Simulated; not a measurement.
**Single-point calculation of SnO**

The run: single-point calculation of SnO (P2₁/m, 16 atoms in the cell). Method and program: DFT PBE+D3(BJ), scalar-relativistic, plane waves, PAW, no spin polarisation.

The structure derives from an entry of the Crystallography Open Database. It belongs to a series of runs on one base structure; here: the crystal opened by +3.00 A across the cut. Figures and captions count atoms from 1; the log counts them from 0 in places.

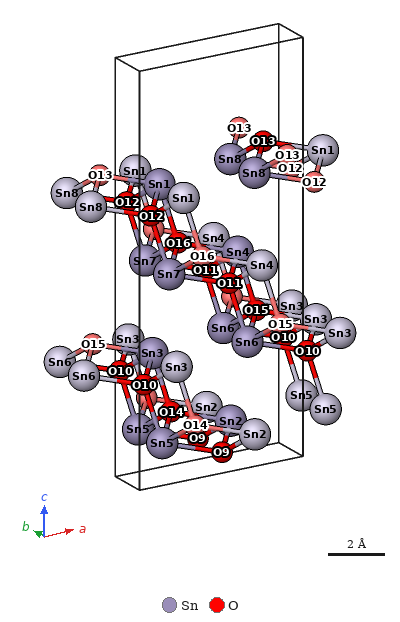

Fig. 1: The structure as given in the input (ball-and-stick view of the cell of the calculation, seen slightly off an axis; neighbours outside the cell are drawn fainter; atoms are numbered from 1 in the order of the input). An atom can appear more than once, as a periodic image. Near neighbours in the periodic cell (some may lie outside the picture): Sn has 4 O at 2.24 Å; Sn has 3 O at 2.24 Å; O has 3 Sn at 2.24 Å; O has 4 Sn at 2.24 Å.

## Results in brief

| quantity | value |
| --- | --- |
| outcome | converged |
| space group (tolerance 0.01 Å) | P2₁/m (11) |
| electrons treated | 160 |
| free energy | −52735.5204 eV |
| Fermi energy | 7.030 eV |
| gap on the k-point mesh | 0.27 eV |
| pressure | −1.66 GPa |
| largest force (length of the vector) | 1.181 eV/Å |
| hardware | 2 threads of Arm Neoverse V2, 24 GiB of memory available, shared host |
| wall time | 1.8 min (CPU time 3.6 min) |
| peak memory | 2.5 GiB |

## Input
```yaml
crystal:
  lattice:
    - [-3.837096291, 0.0, 4.7621297975]
    - [0.0, -3.837096291, 0.0]
    - [10.0102299396, 0.0, 11.4065267027]
  atoms:
    - { symbol: Sn, position: [0.1961573296, 0.5, 0.6980814703] }
    - { symbol: Sn, position: [0.632145515, 0.5, 0.0985683753] }
    - { symbol: Sn, position: [0.1534827865, 0.5, 0.2984060737] }
    - { symbol: Sn, position: [0.6748200581, 0.5, 0.498243772] }
    - { symbol: Sn, position: [0.1391917565, 1.0, 0.101269323] }
    - { symbol: Sn, position: [0.660529028, 1.0, 0.3011070213] }
    - { symbol: Sn, position: [0.1818662995, 1.0, 0.5009447197] }
    - { symbol: Sn, position: [0.7032035711, 1.0, 0.700782418] }
    - { symbol: O, position: [0.5053343179, 0.0, 0.0499594246] }
    - { symbol: O, position: [0.0266715894, 0.0, 0.2497971229] }
    - { symbol: O, position: [0.5480088609, 0.0, 0.4496348213] }
    - { symbol: O, position: [0.0693461324, 0.0, 0.6494725196] }
    - { symbol: O, position: [0.8300147682, 0.5, 0.7493913688] }
    - { symbol: O, position: [0.2660029536, 0.5, 0.1498782738] }
    - { symbol: O, position: [0.7873402252, 0.5, 0.3497159721] }
    - { symbol: O, position: [0.3086774967, 0.5, 0.5495536704] }
basis:
  ecutwfc: 420
kpoints:
  mp_grid: { grid: [8, 12, 4] }
hamiltonian:
  xc: pbe
  dispersion: d3bj
scf:
  occupations: { method: gaussian, width: 0.15 }
output:
  forces: true
  stress: true
  eigenvalues: true
```

Command:
```bash
dft run input.yaml --threads 2 --pin off --max-ram 5120MiB --backend cpu --events-out ev --progress --plain --runs-dir out
```

## Log
```
Engine: dft, aarch64-unknown-linux-gnu
Pseudopotentials: kind: paw
Pseudopotential: Sn, paw, valence charge 14, recommended cutoff 420 eV (normal), Sn.paw
Pseudopotential: O, paw, valence charge 6, recommended cutoff 420 eV (normal), O.paw
Functional definition: PBE
  parameter kappa = 0.804
  parameter beta = 0.06672455060314922
  exchange = pbe_x(kappa = kappa, mu = beta*pi^2/3)
  correlation = pbe_c(beta = beta)
Crystal: 16 atoms, lattice volume = 350.856 Å³
Basis set: ecut = 420 eV, 6877 PW (Γ), exchange–correlation on 90×54×216 points (8 copies of the dense FFT grid, shifted against one another)
Bands: 96, of which v1, the nominal top of the filled ones, is band 80 counted from 1 (79 counted from 0)
Symmetry: 4 space group operations
Space group: P21/m (ITA 11), of the structure as read, at distance tolerance 7.1e-5 Å
k-points: 126 of 384
Non-local potential: Sn, projectors of the file, l = 0: 2, l = 1: 2, l = 2: 2, l = 3: 2
Non-local potential: O, projectors of the file, l = 0: 2, l = 1: 2, l = 2: 1
PAW form: soft (Blöchl's): semilocal exchange-correlation on the pseudo side does not see the compensation charge
PAW one-centre angular grid: Sn, 590 points (default); XC on 64 Gauss nodes
PAW one-centre angular grid: O, 110 points (default); XC on 64 Gauss nodes
Initial density: superposition of atomic densities (neutral atoms: chi_scale 0, normalization atom), corrected by the library's trained network
Initial wavefunctions: pseudopotential atomic-orbital guess
Functional: x = pbe(κ = 0.804, μ = 0.2195149727645171), c = pbe(β = 0.06672455060314922)
SCF iter   1: F=—  HF=-52735.517023 eV  |F-HF|=—  |Δ(HF+E_count)|=         —  Δρ=2.23e-3  dr2=1.97e-2  ethr=1.77e-3  ⟨swp⟩=6.2  Hψ=46321  notcnv=0
preconditioner: auto → Resta (q_TF=auto, 2.394 Å⁻¹)  ε∞=3.0  [insulator: Δε(μ)=0.276 eV  Ē_g=17.666 eV  σ=0.150 eV  W_gap=0.80  n_scr=84 (ndim 8)  ℏωp=25.1 eV  f_vac=0.181  D(μ)=0.22/eV (n_scr^D=0)  ε∞_Penn≈3.0]
SCF iter   2: F=—  HF=-52735.519011 eV  |F-HF|=—  |Δ(HF+E_count)|=   1.99e-3  Δρ=1.31e-3  dr2=5.92e-3  ethr=1.23e-5  ⟨swp⟩=2.1  Hψ=20229  notcnv=0  defer=1
SCF iter   3: F=—  HF=-52735.519932 eV  |F-HF|=—  |Δ(HF+E_count)|=   9.22e-4  Δρ=7.75e-4  dr2=2.25e-3  ethr=3.70e-6  ⟨swp⟩=2.0  Hψ=14882  notcnv=0
automatic band count: iteration 3 solves 93 bands in place of 96: the levels show a gap, and the empty bands left out lie too high to hold charge; the band table lists the bands solved (type scf.n_extra_bands for more)
SCF iter   4: F=—  HF=-52735.520417 eV  |F-HF|=—  |Δ(HF+E_count)|=   4.85e-4  Δρ=3.20e-4  dr2=3.69e-4  ethr=1.41e-6  ⟨swp⟩=2.0  Hψ=15250  notcnv=0
SCF iter   5: F=—  HF=-52735.520487 eV  |F-HF|=—  |Δ(HF+E_count)|=   6.97e-5  Δρ=1.43e-4  dr2=8.55e-5  ethr=2.31e-7  ⟨swp⟩=2.0  Hψ=15300  notcnv=0
SCF iter   6: F=—  HF=-52735.520415 eV  |F-HF|=—  |Δ(HF+E_count)|=   7.18e-5  Δρ=4.69e-5  dr2=1.09e-5  ethr=5.34e-8  ⟨swp⟩=2.0  Hψ=13814  notcnv=0
SCF iter   7: F=—  HF=-52735.520426 eV  |F-HF|=—  |Δ(HF+E_count)|=   1.07e-5  Δρ=2.43e-5  dr2=2.44e-6  ethr=6.81e-9  ⟨swp⟩=2.0  Hψ=15186  notcnv=0
SCF iter   8: F=—  HF=-52735.520426 eV  |F-HF|=—  |Δ(HF+E_count)|=   6.91e-7  Δρ=1.17e-5  dr2=4.82e-7  ethr=1.53e-9  ⟨swp⟩=2.0  Hψ=15752  notcnv=0
SCF iter   9: F=-52735.520426 eV  HF=-52735.520426 eV  |F-HF|=2.60e-8  |Δ(HF+E_count)|=   1.09e-7  Δρ=3.83e-6  dr2=6.01e-8  ethr=6.25e-11  ⟨swp⟩=9.8  Hψ=51105  notcnv=0
SCF 1 converged in 9 iterations: F = -52735.520426 eV  dr2 = 6.01e-8
  greatest PAW one-centre occupation: 0.993 electrons in one spin orbital (limit 2), on the Sn atom at site 4 (counted from 0), in its partial waves of l = 2
SCF converged after 9 iterations
Free energy (F): -52735.520426 eV
Harris-Foulkes:  -52735.520426 eV  (|F-HF|=2.60e-8)
Internal energy: -52735.517781 eV  (E = F + TS)
E sigma→0 (E₀):  -52735.519104 eV
Entropy (-TS):   -0.002645 eV (-0.165 meV/atom)
Fermi energy:    7.029564 eV
--- Per-component energies (eV) ---
  E_band       = -1184.085148
  E_kinetic    = 2884.609409
  E_local      = -21791.268694  (includes V_loc(G=0)·N_el)
  E_nonlocal   = 127.247560
  E_hartree    = 11118.027660
  E_xc         = -3648.527168
  E_vxc        = -1517.612778  (∫ρ·V_xc dr)
  E_paw        = -34352.601317  (= ΣΔE_a)
  E_vpaw       = -3123.126532  (= ΣTr[D̂ρ^β])
  E_aug_tail   = 0.019055  (compensation charges beyond the density's cutoff)
  E_ewald      = -7069.847758
  E_disp       = -3.176528  (pairwise vdW)
  E_smearing   = -0.002645  (= −TS)
  E_closure    = -0.000000  (closes the sum)
  Σ components = -52735.520426   (vs F -52735.520426, Δ=0.00e0)
--- Forces (eV/Å), atoms counted from 1 ---
  atom   1  Sn     0.89433029     0.00000000    -0.11264526
  atom   2  Sn     0.51725356     0.00000000    -1.06119514
  atom   3  Sn    -0.17881779     0.00000000    -0.06172454
  atom   4  Sn     0.09757293     0.00000000    -0.10330463
  atom   5  Sn    -0.89433029     0.00000000     0.11264526
  atom   6  Sn    -0.09757293     0.00000000     0.10330463
  atom   7  Sn     0.17881779     0.00000000     0.06172454
  atom   8  Sn    -0.51725356     0.00000000     1.06119514
  atom   9  O      0.10850700     0.00000000     0.43596327
  atom  10  O      0.25585744     0.00000000     0.08565022
  atom  11  O     -0.15179655     0.00000000    -0.01044148
  atom  12  O     -0.19450216     0.00000000    -0.39587020
  atom  13  O     -0.10850700     0.00000000    -0.43596327
  atom  14  O      0.19450216     0.00000000     0.39587020
  atom  15  O      0.15179655     0.00000000     0.01044148
  atom  16  O     -0.25585744     0.00000000    -0.08565022
  max |Σ_I F_I| component: 5.55e-17 eV/Å
--- Stress (GPa, compression-positive) ---
       -1.054369       0.000000       0.665796
        0.000000      -2.735236      -0.000000
        0.665796      -0.000000      -1.185601
  P = ⅓ Tr σ = -1.6584 GPa (-16.584 kbar)
--- Band table (eV; the first three rows and the last of 126) ---
  k-point 0: bands = ["-15.0929", "-14.9888", "-14.8851", "-14.7933", "-14.7396", "-14.7341", "-14.7320", "-14.7231", "-14.7107", "-14.6825", "-14.6688", "-14.6669", "-14.6603", "-14.6567", "-14.6509", "-14.6329", "-14.5800", "-14.5783", "-14.5558", "-14.5486", "-14.5480", "-14.5405", "-14.5290", "-14.5280", "-14.5264", "-14.5169", "-14.4797", "-14.4788", "-14.4415", "-14.4414", "-14.3183", "-14.3183", "-14.2230", "-14.2161", "-14.1938", "-14.1935", "-14.1510", "-14.1510", "-14.1267", "-14.1262", "-12.9531", "-12.5034", "-12.0399", "-11.5359", "-11.0568", "-10.7674", "-10.1919", "-10.1854", "-1.2463", "-1.1401", "-0.5280", "-0.4506", "0.3177", "0.5130", "0.6008", "0.7380", "0.9311", "1.2422", "1.3840", "1.4191", "1.5472", "1.8628", "2.0408", "2.3879", "2.5384", "2.9319", "3.1428", "3.3945", "3.4087", "3.7813", "3.9355", "4.0063", "4.2668", "4.4877", "4.6150", "4.8967", "5.4401", "6.1487", "6.7365", "6.8712", "8.2033", "8.2696", "9.0800", "9.4102", "9.4509", "9.8871", "10.3536", "10.7972", "10.8423", "11.0732", "11.1292", "11.6146", "11.7620"]
  k-point 1: bands = ["-15.0929", "-14.9888", "-14.8851", "-14.7933", "-14.7396", "-14.7341", "-14.7320", "-14.7231", "-14.7107", "-14.6825", "-14.6688", "-14.6670", "-14.6603", "-14.6567", "-14.6509", "-14.6329", "-14.5800", "-14.5783", "-14.5558", "-14.5486", "-14.5480", "-14.5405", "-14.5290", "-14.5280", "-14.5264", "-14.5169", "-14.4797", "-14.4788", "-14.4415", "-14.4414", "-14.3183", "-14.3183", "-14.2230", "-14.2161", "-14.1938", "-14.1935", "-14.1510", "-14.1510", "-14.1267", "-14.1262", "-12.9531", "-12.5035", "-12.0398", "-11.5360", "-11.0566", "-10.7675", "-10.1913", "-10.1860", "-1.2462", "-1.1398", "-0.5293", "-0.4509", "0.3188", "0.5153", "0.6008", "0.7378", "0.9312", "1.2419", "1.3840", "1.4165", "1.5482", "1.8631", "2.0385", "2.3876", "2.5443", "2.9323", "3.1337", "3.3999", "3.4080", "3.7777", "3.9366", "4.0056", "4.2726", "4.4949", "4.6105", "4.8911", "5.4399", "6.1473", "6.7447", "6.8663", "8.1509", "8.3449", "9.1038", "9.4087", "9.4337", "9.8825", "10.3213", "10.4651", "11.0735", "11.1295", "11.1992", "11.6148", "11.8283"]
  k-point 2: bands = ["-15.0929", "-14.9888", "-14.8851", "-14.7933", "-14.7396", "-14.7341", "-14.7320", "-14.7231", "-14.7107", "-14.6825", "-14.6688", "-14.6670", "-14.6603", "-14.6567", "-14.6509", "-14.6329", "-14.5800", "-14.5783", "-14.5558", "-14.5486", "-14.5480", "-14.5405", "-14.5290", "-14.5280", "-14.5264", "-14.5169", "-14.4797", "-14.4788", "-14.4415", "-14.4414", "-14.3183", "-14.3183", "-14.2229", "-14.2161", "-14.1938", "-14.1935", "-14.1510", "-14.1510", "-14.1268", "-14.1262", "-12.9531", "-12.5035", "-12.0397", "-11.5361", "-11.0564", "-10.7676", "-10.1906", "-10.1867", "-1.2461", "-1.1395", "-0.5306", "-0.4513", "0.3200", "0.5176", "0.6007", "0.7376", "0.9312", "1.2414", "1.3839", "1.4138", "1.5494", "1.8633", "2.0362", "2.3872", "2.5502", "2.9329", "3.1248", "3.4052", "3.4074", "3.7739", "3.9377", "4.0046", "4.2783", "4.5029", "4.6053", "4.8855", "5.4397", "6.1459", "6.7534", "6.8609", "8.1246", "8.3946", "9.1319", "9.4156", "9.4160", "9.8467", "10.2402", "10.4061", "11.0738", "11.1299", "11.3447", "11.6150", "11.8005"]
  k-point 125: bands = ["-15.0361", "-15.0361", "-14.9226", "-14.9226", "-14.7755", "-14.7755", "-14.7285", "-14.7285", "-14.6992", "-14.6992", "-14.6495", "-14.6495", "-14.6246", "-14.6246", "-14.6172", "-14.6172", "-14.5845", "-14.5845", "-14.5796", "-14.5796", "-14.5667", "-14.5667", "-14.5442", "-14.5442", "-14.5080", "-14.5080", "-14.5061", "-14.5061", "-14.4313", "-14.4313", "-14.2677", "-14.2677", "-14.2371", "-14.2371", "-14.1872", "-14.1872", "-14.1700", "-14.1700", "-14.1093", "-14.1093", "-11.6895", "-11.6895", "-11.4986", "-11.4986", "-11.3400", "-11.3400", "-10.3754", "-10.3754", "-1.8041", "-1.8041", "-1.2214", "-1.2214", "-0.6396", "-0.6396", "-0.4634", "-0.4634", "1.4871", "1.4871", "1.5901", "1.5901", "1.9674", "1.9674", "2.6476", "2.6476", "3.0747", "3.0747", "3.6274", "3.6274", "4.1421", "4.1421", "4.7564", "4.7564", "4.8510", "4.8510", "4.9181", "4.9181", "5.1154", "5.1154", "5.6226", "5.6226", "7.1738", "7.1738", "8.2706", "8.2706", "9.5037", "9.5037", "9.7003", "9.7003", "10.2941", "10.2941", "11.6295", "11.6295", "11.7913"]
```

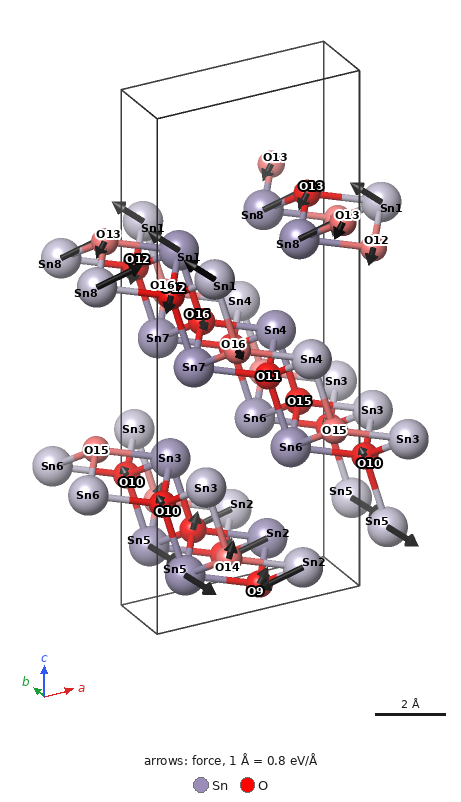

Fig. 2: Forces on the atoms as black arrows (ball-and-stick view of the cell of the calculation, seen slightly off an axis; neighbours outside the cell are drawn fainter; atoms are numbered from 1 in the order of the input). The largest act on Sn2, Sn8 (1.18 eV/Å); Sn1, Sn5 (0.90 eV/Å); O9, O13 (0.45 eV/Å); O12, O14 (0.44 eV/Å). The geometry is not a stationary point of this energy.

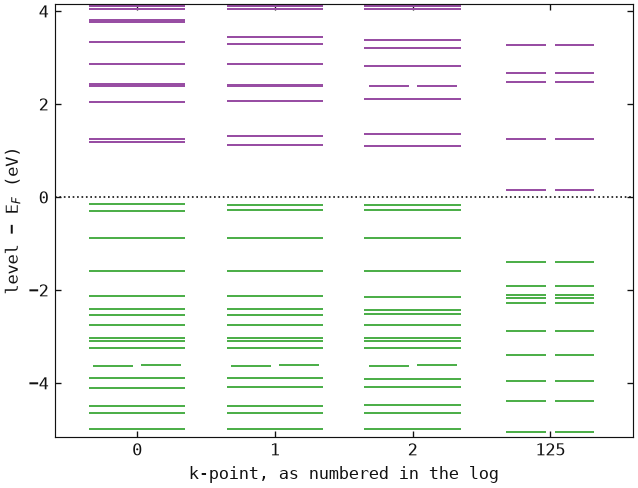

Fig. 3: Kohn–Sham levels near the Fermi level (dotted) at the few k-points that the log prints; levels within 0.02 eV of each other stand side by side. Among these points the highest filled and lowest empty levels are 0.30 eV apart; the gap on the full mesh, 0.27 eV, has an edge at a point that isn't printed.
